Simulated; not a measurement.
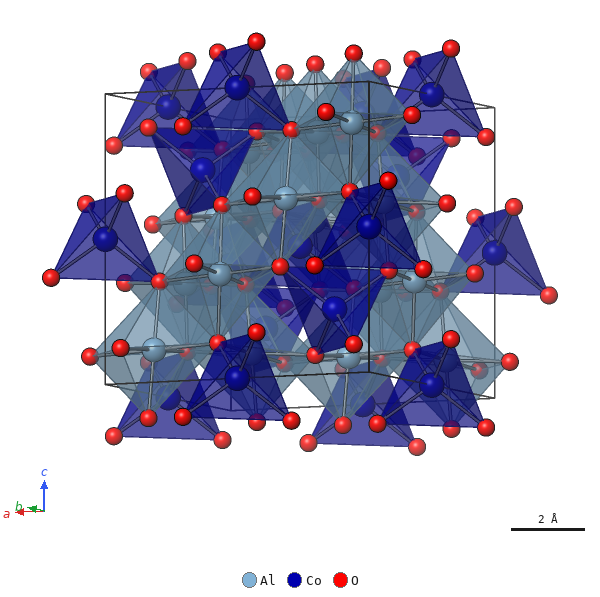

Figure 1. The structure as given in the input (polyhedral view of the cell 4 times as large as that of the calculation, set on its symmetry axes, seen at an oblique angle; polyhedra are completed across the faces of the cell).

## Run report: Al2CoO4, geometry relaxation (part 1 of 2)

The run: geometry relaxation of Al2CoO4 (Fd-3m, 14 atoms in the cell). Method and program: DFT, PBE, plane-wave PAW, default files, scalar-relativistic, spin-polarised.

The structure derives from a Materials Project entry. It belongs to a series of runs on one base structure; here: ions relaxed at fixed cell. Figures and captions count atoms from 1; the log counts them from 0 in places.

### Input file
```yaml
crystal:
  lattice:
    - [0.0, 4.0402036295, 4.0402036295]
    - [4.0402036295, 0.0, 4.0402036295]
    - [4.0402036295, 4.0402036295, 0.0]
  atoms:
    - { symbol: Al, position: [0.125, 0.625, 0.125] }
    - { symbol: Al, position: [0.625, 0.125, 0.125] }
    - { symbol: Al, position: [0.125, 0.125, 0.625] }
    - { symbol: Al, position: [0.125, 0.125, 0.125] }
    - { symbol: Co, position: [0.5, 0.5, 0.5], spin: 3.0 }
    - { symbol: Co, position: [0.75, 0.75, 0.75], spin: 3.0 }
    - { symbol: O, position: [0.8894718367, 0.33158449, 0.8894718367] }
    - { symbol: O, position: [0.3605281633, 0.3605281633, 0.3605281633] }
    - { symbol: O, position: [0.8894718367, 0.8894718367, 0.33158449] }
    - { symbol: O, position: [0.33158449, 0.8894718367, 0.8894718367] }
    - { symbol: O, position: [0.91841551, 0.3605281633, 0.3605281633] }
    - { symbol: O, position: [0.3605281633, 0.3605281633, 0.91841551] }
    - { symbol: O, position: [0.8894718367, 0.8894718367, 0.8894718367] }
    - { symbol: O, position: [0.3605281633, 0.91841551, 0.3605281633] }
magnetization:
  spin_polarized: true
kpoints:
  mp_grid: { grid: [7, 7, 7] }
scf:
  occupations: { method: fermi_dirac, width: 0.02 }
hamiltonian:
  xc: pbe
  pseudopotentials: { kind: paw }
output:
  forces: true
  stress: true
  populations: true
  efg:
    quadrupole_moments_barn: { Al: 0.1466, Co: 0.42, O: -0.02558 }
    contact_densities: true
relax:
  f_tol: 0.02
  max_steps: 60
```

Launched with:
```bash
dft run input.yaml --threads 4 --pin off --max-ram 8192MiB --backend cpu --events-out ev --progress --plain --runs-dir out
```

### What the program printed
```
Warning: output.stress: scf.convergence.dr2_threshold = 1e-7 eV (the SCF's general default) is looser than the 1.4e-9 eV advised for a printed stress (1e-10 eV for each atom of the cell: 14). What an SCF threshold leaves in a stress goes as its square root, and in the free energy as the threshold itself, and one threshold admits the most on a small cell: of the crystals measured, under no hybrid functional and no lock of the moments, on runs that ended without the residual-converged pass, on stresses that held no estimate of that error, the worst erred by over 100 MPa in a component at 1e-7 eV an atom and by under 5 at 1e-10. Every solve of this run answers to scf.convergence.dr2_threshold, and the tensor of one is reported: a single SCF on the reported geometry and on this run's grids (its basis.xc_grid and basis.ecutrho_ratio typed), with scf.convergence.dr2_threshold at 1.4e-9 eV or tighter, prints it and tightens no other solve. Else set scf.convergence.dr2_threshold to 1.4e-9 eV or tighter. The threshold is an SCF's pass mark: one that does not reach it within its budget of iterations ends unconverged, or closes short of it on a stop that the run arms, and scf.convergence.dr2_threshold's page says what that costs each kind of run
Engine: dft, x86_64-unknown-linux-gnu
Pseudopotentials: kind: paw
Pseudopotential: Al, paw, valence charge 3, recommended cutoff 420 eV (normal), Al.paw
Pseudopotential: Co, paw, valence charge 17, recommended cutoff 420 eV (normal), Co.paw
Pseudopotential: O, paw, valence charge 6, recommended cutoff 420 eV (normal), O.paw
Functional definition: PBE
  parameter kappa = 0.804
  parameter beta = 0.06672455060314922
  exchange = pbe_x(kappa = kappa, mu = beta*pi^2/3)
  correlation = pbe_c(beta = beta)
Crystal: 14 atoms, lattice volume = 131.898 Å³
Basis set: ecut = 420 eV, 2637 PW (Γ), exchange–correlation on 80×80×80 points (8 copies of the dense FFT grid, shifted against one another)
Bands: 64, of which v1, the nominal top of the filled ones, is band 47 counted from 1 (46 counted from 0)
Symmetry: 48 space group operations
Space group: Fd-3m (ITA 227), of the structure as read, at distance tolerance 5.1e-5 Å
Magnetic group: BNS 227.128 (UNI 1630), of the structure as read, at distance tolerance 5.1e-5 Å
k-points: 20 of 343
Non-local potential: Al, projectors of the file, l = 0: 2, l = 1: 2, l = 2: 1
Non-local potential: Co, projectors of the file, l = 0: 3, l = 1: 2, l = 2: 3, l = 3: 1
Non-local potential: O, projectors of the file, l = 0: 2, l = 1: 2, l = 2: 1
PAW form: soft (Blöchl's): semilocal exchange-correlation on the pseudo side does not see the compensation charge
PAW one-centre angular grid: Al, 110 points (default); XC on 64 Gauss nodes
PAW one-centre angular grid: Co, 590 points (default); XC on 64 Gauss nodes
PAW one-centre angular grid: O, 110 points (default); XC on 64 Gauss nodes
Initial density: superposition of atomic densities (chi_scale 0.1, normalization cell, long waves kept (reshape's long-wave potential 0.23 eV rms))
Starting moments: Σ|m| = 6 μB on 2 of 14 sites
Initial wavefunctions: pseudopotential atomic-orbital guess
Functional: x = pbe(κ = 0.804, μ = 0.2195149727645171), c = pbe(β = 0.06672455060314922)
SCF iter   1: F=—  HF=-16959.132760 eV  |F-HF|=—  |Δ(HF+E_count)|=         —  Δρ=1.23e-1 (↑8.66e-2 ↓1.23e-1)  dr2=4.35e1  dr2_m=1.17e0  M=6.000 μB ∫|m|=6.002 μB  β_m=0.30  ethr=3.10e-3  ⟨swp⟩=6.6  Hψ=10298  notcnv=0  defer=35
Mixer restart at iter 1: flushing history
preconditioner: auto → Resta (q_TF=auto, 2.579 Å⁻¹)  ε∞=4.7  [insulator: Δε(μ)=0.222 eV  Ē_g=14.928 eV  σ=0.020 eV  W_gap=0.99  n_scr=26 (ndim 8)  ℏωp=28.6 eV  f_vac=0.000  D(μ)=0.02/eV (n_scr^D=0)  ε∞_Penn≈4.7]
spin=Collinear: Resta preconditioning applied to the charge; magnetization (m = ρ↑ − ρ↓) channel mixes plain (no charge-response kernel on spin).
SCF iter   2: F=—  HF=-16955.602431 eV  |F-HF|=—  |Δ(HF+E_count)|=    3.53e0  Δρ=4.87e-2 (↑3.38e-2 ↓4.87e-2)  dr2=8.07e0  dr2_m=3.57e-1  M=6.000 μB ∫|m|=6.008 μB  β_m=0.38  ethr=3.10e-3  ⟨swp⟩=3.0  Hψ=5495  notcnv=0  defer=413
SCF iter   3: F=—  HF=-16954.727174 eV  |F-HF|=—  |Δ(HF+E_count)|=   8.75e-1  Δρ=2.44e-2 (↑1.60e-2 ↓2.44e-2)  dr2=1.54e0  dr2_m=9.89e-2  M=6.000 μB ∫|m|=6.016 μB  β_m=0.52  ethr=3.10e-3  ⟨swp⟩=2.6  Hψ=4306  notcnv=0  defer=407
SCF iter   4: F=—  HF=-16954.610130 eV  |F-HF|=—  |Δ(HF+E_count)|=   1.17e-1  Δρ=9.27e-3 (↑8.41e-3 ↓9.27e-3)  dr2=1.82e-1  dr2_m=2.48e-3  M=6.000 μB ∫|m|=6.027 μB  β_m=0.64  ethr=1.64e-3  ⟨swp⟩=2.3  Hψ=3781  notcnv=0  defer=429
SCF iter   5: F=—  HF=-16954.676934 eV  |F-HF|=—  |Δ(HF+E_count)|=         —  Δρ=5.93e-3 (↑3.70e-3 ↓5.93e-3)  dr2=6.78e-2  dr2_m=2.57e-3  M=6.000 μB ∫|m|=6.030 μB  β_m=0.64  ethr=1.93e-4  ⟨swp⟩=2.0  Hψ=5093  notcnv=0  defer=429
Mixer restart at iter 5: flushing history
SCF iter   6: F=—  HF=-16954.684762 eV  |F-HF|=—  |Δ(HF+E_count)|=   7.83e-3  Δρ=2.13e-3 (↑2.13e-3 ↓1.10e-3)  dr2=5.49e-3  dr2_m=6.57e-4  M=6.000 μB ∫|m|=6.029 μB  β_m=0.63  ethr=7.21e-5  ⟨swp⟩=2.7  Hψ=4834  notcnv=0  defer=429
SCF iter   7: F=—  HF=-16954.681377 eV  |F-HF|=—  |Δ(HF+E_count)|=   3.38e-3  Δρ=1.80e-3 (↑1.26e-3 ↓1.80e-3)  dr2=7.94e-3  dr2_m=1.64e-4  M=6.000 μB ∫|m|=6.029 μB  β_m=0.61  ethr=5.84e-6  ⟨swp⟩=2.0  Hψ=5096  notcnv=0  defer=429
SCF iter   8: F=—  HF=-16954.680808 eV  |F-HF|=—  |Δ(HF+E_count)|=   5.69e-4  Δρ=3.69e-4 (↑3.17e-4 ↓3.69e-4)  dr2=3.12e-4  dr2_m=2.75e-6  M=6.000 μB ∫|m|=6.029 μB  β_m=0.80  ethr=5.84e-6  ⟨swp⟩=2.0  Hψ=4690  notcnv=0  defer=429
SCF iter   9: F=—  HF=-16954.681031 eV  |F-HF|=—  |Δ(HF+E_count)|=   2.23e-4  Δρ=1.46e-4 (↑1.46e-4 ↓1.37e-4)  dr2=8.85e-5  dr2_m=1.31e-7  M=6.000 μB ∫|m|=6.029 μB  β_m=0.81  ethr=3.31e-7  ⟨swp⟩=2.0  Hψ=4240  notcnv=0  defer=429
SCF iter  10: F=—  HF=-16954.681045 eV  |F-HF|=—  |Δ(HF+E_count)|=   1.46e-5  Δρ=8.35e-5 (↑5.96e-5 ↓8.35e-5)  dr2=1.41e-5  dr2_m=4.38e-7  M=6.000 μB ∫|m|=6.029 μB  β_m=0.90  ethr=9.41e-8  ⟨swp⟩=2.0  Hψ=4116  notcnv=0  defer=429
SCF iter  11: F=-16954.681049 eV  HF=-16954.681049 eV  |F-HF|=1.63e-7  |Δ(HF+E_count)|=   3.40e-6  Δρ=1.66e-5 (↑1.28e-5 ↓1.66e-5)  dr2=6.78e-7  dr2_m=8.78e-9  M=6.000 μB ∫|m|=6.029 μB  ethr=1.06e-8  ⟨swp⟩=3.6  Hψ=6607  notcnv=0
SCF 1 converged in 11 iterations: F = -16954.681049 eV  dr2 = 6.78e-7
  greatest PAW one-centre occupation: 1.003 electrons in one spin orbital (limit 2), on the Co atom at site 5 (counted from 0), in its partial waves of l = 1
relax step   1: F+E_penalty+E_count = -16954.68104854 eV  Δ(F+E_penalty+E_count) = +0.000e0 eV  max|allowed force component| = 1.288e-1 eV/Å  Δτ_max = 0.0000 Å  (11 SCF iters, dr2 threshold 1.00e-5 eV, accepted)
Initial density: handed on by an earlier stage of this run
Starting moments: Σ|m| = 6 μB on 2 of 14 sites; this step starts from the density that it was given
Initial wavefunctions: those handed on with the density
iter 1 solved again at ethr=2.26e-7 eV; its pass at ethr=3.10e-3 eV (dr2=2.13e-4 eV) is discarded
SCF iter   1: F=—  HF=-16954.685701 eV  |F-HF|=—  |Δ(HF+E_count)|=         —  Δρ=2.81e-4 (↑2.48e-4 ↓2.81e-4)  dr2=2.19e-4  dr2_m=1.12e-5  M=6.000 μB ∫|m|=6.028 μB  β_m=0.65  ethr=2.26e-7  ⟨swp⟩=2.0  Hψ=8092  notcnv=0  defer=431
preconditioner: auto → Resta (q_TF=auto, 2.579 Å⁻¹)  ε∞=4.8  [insulator: Δε(μ)=1.006 eV  Ē_g=14.645 eV  σ=0.020 eV  W_gap=1.00  n_scr=26 (ndim 8)  ℏωp=28.6 eV  f_vac=0.000  D(μ)=0.00/eV (n_scr^D=0)  ε∞_Penn≈4.8]
spin=Collinear: Resta preconditioning applied to the charge; magnetization (m = ρ↑ − ρ↓) channel mixes plain (no charge-response kernel on spin).
SCF iter   2: F=—  HF=-16954.685677 eV  |F-HF|=—  |Δ(HF+E_count)|=   2.41e-5  Δρ=1.43e-4 (↑1.43e-4 ↓1.29e-4)  dr2=6.61e-5  dr2_m=1.35e-6  M=6.000 μB ∫|m|=6.028 μB  β_m=0.51  ethr=2.26e-7  ⟨swp⟩=2.0  Hψ=3748  notcnv=0  defer=431
SCF iter   3: F=—  HF=-16954.685731 eV  |F-HF|=—  |Δ(HF+E_count)|=   5.43e-5  Δρ=6.35e-5 (↑4.63e-5 ↓6.35e-5)  dr2=1.58e-5  dr2_m=1.14e-6  M=6.000 μB ∫|m|=6.028 μB  β_m=0.59  ethr=7.03e-8  ⟨swp⟩=2.0  Hψ=4309  notcnv=0  defer=431
SCF iter   4: F=—  HF=-16954.685757 eV  |F-HF|=—  |Δ(HF+E_count)|=   2.57e-5  Δρ=6.09e-5 (↑2.37e-5 ↓6.09e-5)  dr2=1.09e-5  dr2_m=6.57e-7  M=6.000 μB ∫|m|=6.028 μB  β_m=0.80  ethr=1.68e-8  ⟨swp⟩=2.6  Hψ=3738  notcnv=0  defer=431
SCF iter   5: F=—  HF=-16954.685771 eV  |F-HF|=—  |Δ(HF+E_count)|=   1.45e-5  Δρ=1.30e-5 (↑1.30e-5 ↓1.06e-5)  dr2=3.02e-7  dr2_m=5.28e-9  M=6.000 μB ∫|m|=6.028 μB  β_m=0.90  ethr=1.16e-8  ⟨swp⟩=2.0  Hψ=4440  notcnv=0  defer=431
SCF iter   6: F=-16954.685771 eV  HF=-16954.685771 eV  |F-HF|=6.47e-8  |Δ(HF+E_count)|=   5.43e-8  Δρ=5.37e-6 (↑3.24e-6 ↓5.37e-6)  dr2=7.89e-8  dr2_m=9.48e-9  M=6.000 μB ∫|m|=6.028 μB  ethr=3.21e-10  ⟨swp⟩=1.0  Hψ=7160  notcnv=0
SCF 2 converged in 6 iterations: F = -16954.685771 eV  dr2 = 7.89e-8
relax step   2: F+E_penalty+E_count = -16954.68577089 eV  Δ(F+E_penalty+E_count) = -4.722e-3 eV  max|allowed force component| = 5.475e-2 eV/Å  Δτ_max = 0.0037 Å  (6 SCF iters, dr2 threshold 1.04e-6 eV, accepted)
SCF iter   1: F=—  HF=-16954.686761 eV  |F-HF|=—  |Δ(HF+E_count)|=         —  Δρ=2.04e-4 (↑1.82e-4 ↓2.04e-4)  dr2=1.19e-4  dr2_m=5.95e-6  M=6.000 μB ∫|m|=6.028 μB  β_m=0.65  ethr=1.27e-6  ⟨swp⟩=2.5  Hψ=5114  notcnv=0  defer=431
preconditioner: auto → Resta (q_TF=auto, 2.579 Å⁻¹)  ε∞=4.8  [insulator: Δε(μ)=1.006 eV  Ē_g=14.647 eV  σ=0.020 eV  W_gap=1.00  n_scr=26 (ndim 8)  ℏωp=28.6 eV  f_vac=0.000  D(μ)=0.00/eV (n_scr^D=0)  ε∞_Penn≈4.8]
spin=Collinear: Resta preconditioning applied to the charge; magnetization (m = ρ↑ − ρ↓) channel mixes plain (no charge-response kernel on spin).
SCF iter   2: F=—  HF=-16954.686754 eV  |F-HF|=—  |Δ(HF+E_count)|=   7.69e-6  Δρ=1.07e-4 (↑1.07e-4 ↓9.95e-5)  dr2=3.93e-5  dr2_m=7.21e-7  M=6.000 μB ∫|m|=6.028 μB  β_m=0.51  ethr=1.27e-7  ⟨swp⟩=2.2  Hψ=4090  notcnv=0  defer=431
SCF iter   3: F=—  HF=-16954.686786 eV  |F-HF|=—  |Δ(HF+E_count)|=   3.19e-5  Δρ=4.86e-5 (↑3.45e-5 ↓4.86e-5)  dr2=9.50e-6  dr2_m=7.05e-7  M=6.000 μB ∫|m|=6.028 μB  β_m=0.60  ethr=4.18e-8  ⟨swp⟩=2.0  Hψ=4264  notcnv=0  defer=431
SCF iter   4: F=—  HF=-16954.686800 eV  |F-HF|=—  |Δ(HF+E_count)|=   1.47e-5  Δρ=4.68e-5 (↑1.86e-5 ↓4.68e-5)  dr2=6.58e-6  dr2_m=3.72e-7  M=6.000 μB ∫|m|=6.028 μB  β_m=0.80  ethr=1.01e-8  ⟨swp⟩=2.6  Hψ=3786  notcnv=0  defer=431
SCF iter   5: F=—  HF=-16954.686808 eV  |F-HF|=—  |Δ(HF+E_count)|=   7.93e-6  Δρ=9.03e-6 (↑9.03e-6 ↓7.02e-6)  dr2=1.60e-7  dr2_m=3.57e-9  M=6.000 μB ∫|m|=6.028 μB  β_m=0.90  ethr=7.01e-9  ⟨swp⟩=2.0  Hψ=4326  notcnv=0  defer=431
SCF iter   6: F=-16954.686808 eV  HF=-16954.686808 eV  |F-HF|=7.98e-8  |Δ(HF+E_count)|=  6.44e-10  Δρ=6.16e-6 (↑3.02e-6 ↓6.16e-6)  dr2=9.30e-8  dr2_m=1.01e-8  M=6.000 μB ∫|m|=6.028 μB  ethr=1.06e-10  ⟨swp⟩=2.0  Hψ=8142  notcnv=0
SCF 3 converged in 6 iterations: F = -16954.686808 eV  dr2 = 9.30e-8
relax step   3: F+E_penalty+E_count = -16954.68680831 eV  Δ(F+E_penalty+E_count) = -1.037e-3 eV  max|allowed force component| = 1.259e-4 eV/Å  Δτ_max = 0.0027 Å  (6 SCF iters, accepted)
```

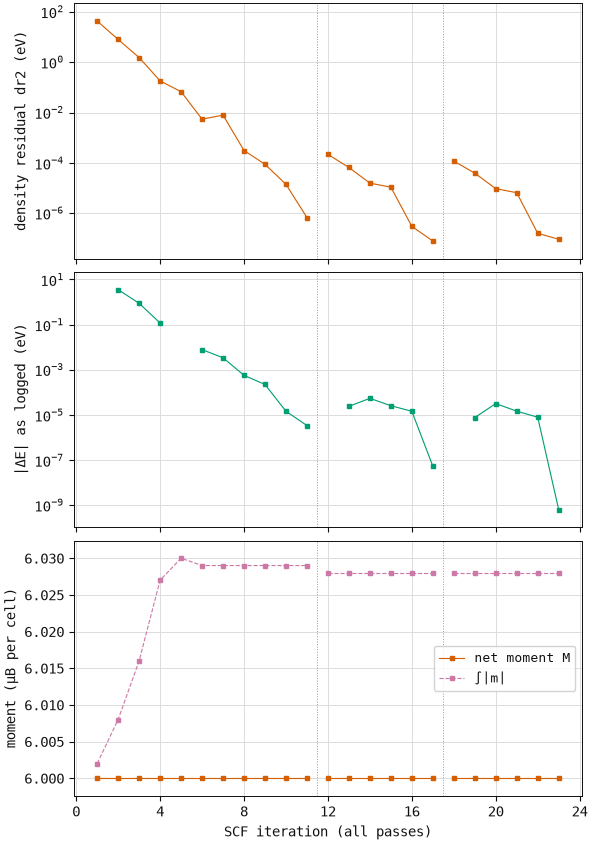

Figure 2. Convergence of the self-consistent field: density residual dr2, size of the energy change and magnetic moment against the SCF iteration. The dotted lines part the SCF passes of the relaxation: geometry steps, rejected trials and re-solves on a re-selected basis. The passes take 11, 6 and 6 iterations. The net moment stays at 6.0 μB per cell.

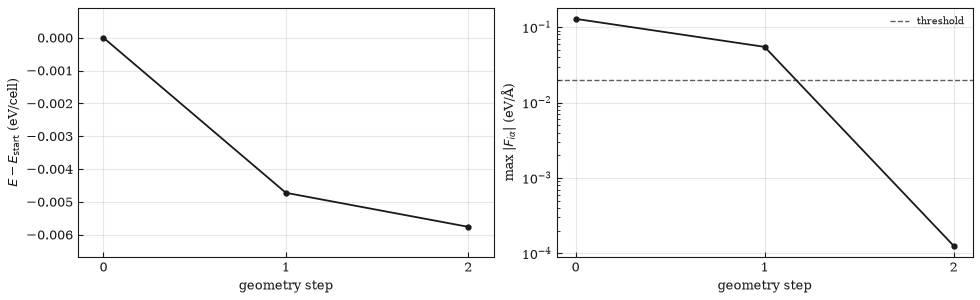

Figure 3. Progress of the relaxation, step by step (the first geometry is step 0 here and step 1 in the log). The energy falls by 5.8 meV per cell of the calculation in 2 geometry steps. The largest force component goes from 0.13 to 0.00013 eV/Å. The largest moves, 0.006 Å, are those of 8 atoms (O7, O8, O9, O10 and others). Al and Co stay in place. The cell doesn't change. Among the contacts that change: Co5–O11 1.952 → 1.946 Å. The space group stays Fd-3m (No. 227). (Atoms are counted from 1 in the order of the input.)

```
NSCF: frozen V_eff on 20 k-points
the band table was solved once a step of the walk had ended and its energy, with any forces and stress, was formed, with the checks that follow a solve (13272 applications of the Hamiltonian). They found nothing against the state; the energy, forces and stress were not computed again (output.eigenvalues in the input reference)
WARN: an SCF from antiferromagnetic starting moments (0.00, 0.00, 0.00, 0.00, -3.00, 3.00, 0.00, 0.00, 0.00, 0.00, 0.00, 0.00, 0.00, 0.00 Bohr magnetons, atom by atom) was not made, by what the run has read of turns of its moments that order reads lower: the deck asks for what bars it, or types moments that do (magnetization.spin_polarized, in the input reference, names some of the keys), or the run goes by scf.lower_state_search: light, the default, which as a rule tries one only behind a close that has lost an order of both signs, or on which an open d or half-filled 4f shell of a PAW file has lost a moment that was set nearer to Hund's than to what is left; or, under a Hubbard U, one that names an f shell that the input leaves bare beside given moments, or a larger moment for a shell of low spin that is given one. standard, with a start from the atoms, tries one behind each close (in a relaxation, ahead of its steps or at their end). To set out from that order, type those moments (crystal.atoms[].spin; where shells were raised to Hund's moment, beside crystal.symmetry.detect: false) under scf.lower_state_search: light. The bands of the close that named these starting moments, or of the one ahead of a search that led to it (under cold or Methfessel-Paxton smearing those of the Gaussian ahead of it) read a cost of -52.81 meV for the turn to them, carried on from a small turn (-52.81 by the pairs of d shells alone)
SCF converged after 6 iterations
Magnetization: 6.0000 μB (50.0000 up, 44.0000 down)
Absolute magnetization: 6.0244 μB (∫|ρ↑−ρ↓|, with the PAW one-centre terms)
Spin contamination: 0.0081 ħ² per cell (⟨S²⟩ above its minimum at these occupations)
Per-site moments (μB) at R_I (Å): [(0.00369920758363331, 0.7893602429332941), (0.003699207583633456, 0.7893602429332941), (0.003699207583633538, 0.7893602429332941), (0.0036992075836333104, 0.7893602429332941), (2.3424231109675024, 0.8025377617143683), (2.342423110967503, 0.802537761714368), (0.07064149984605844, 0.7893602429332944), (0.0706414998460586, 0.7893602429332941), (0.07064149984605855, 0.7893602429332944), (0.07064149984605854, 0.7893602429332944), (0.07064149984605853, 0.7893602429332941), (0.07064149984605819, 0.7893602429332941), (0.07064149984605811, 0.7893602429332944), (0.07064149984605857, 0.7893602429332941)]
Free energy (F): -16954.686808 eV
Harris-Foulkes:  -16954.686808 eV  (|F-HF|=7.98e-8)
Internal energy: -16954.686808 eV  (E = F + TS)
E sigma→0 (E₀):  -16954.686808 eV
Fermi energy:    10.878264 eV
```

Run time: the run behind this (14 atoms in its input) took 24 s of wall time on 4 threads of Intel Xeon Platinum 8259CL (Skylake/Cascade Lake), with a peak memory of 0.8 GiB. The host was shared with other jobs. The program was a development build.
